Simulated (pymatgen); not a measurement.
# Two forms of Ti₆O₁₁ told apart by their powder lines

Ti₆O₁₁ is shown here in two structures: monoclinic C2/m with a = 9.946 Å, b = 3.744 Å, c = 20.994 Å and β = 93.3°, and triclinic P1̄ with a = 5.552 Å, b = 7.126 Å, c = 9.713 Å, α = 89.8°, β = 79.8° and γ = 71.5°. Both are simulations from the crystal structure: Cu Kα radiation (1.5418 Å), from 2° to 25°, kinematic theory, B factors of 0.8 to 0.9 Å². Lines under 2 % of the strongest are left out.

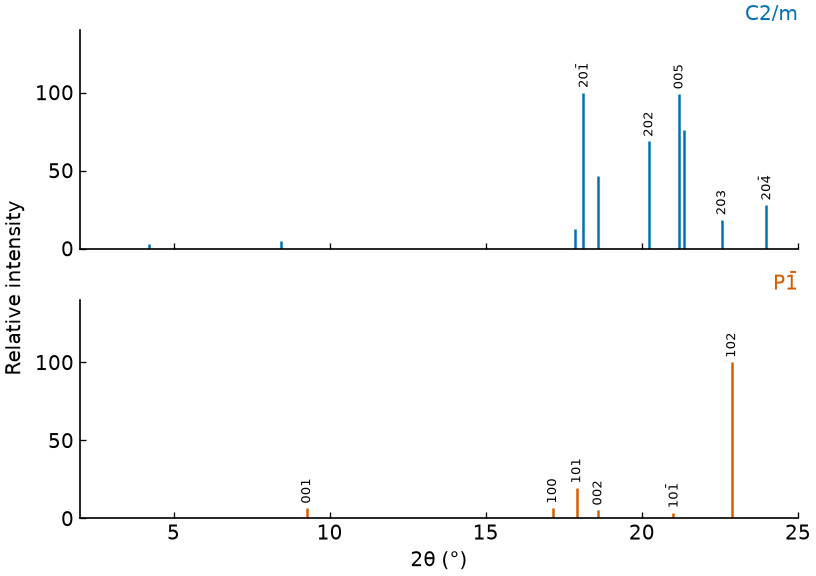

A line at 20.23° (69 %) points to C2/m: P1̄ has none within 0.6° of it. The C2/m form takes 11.5 Å³ an atom, the P1̄ form 10.5 Å³. The simulation doesn't tell which of the two is stable.

What the underlying runs cost (pymatgen, X-ray powder pattern, Ti6O11): 2 runs, 1.4 s each, on 1 thread of Arm Neoverse V1, shared host.
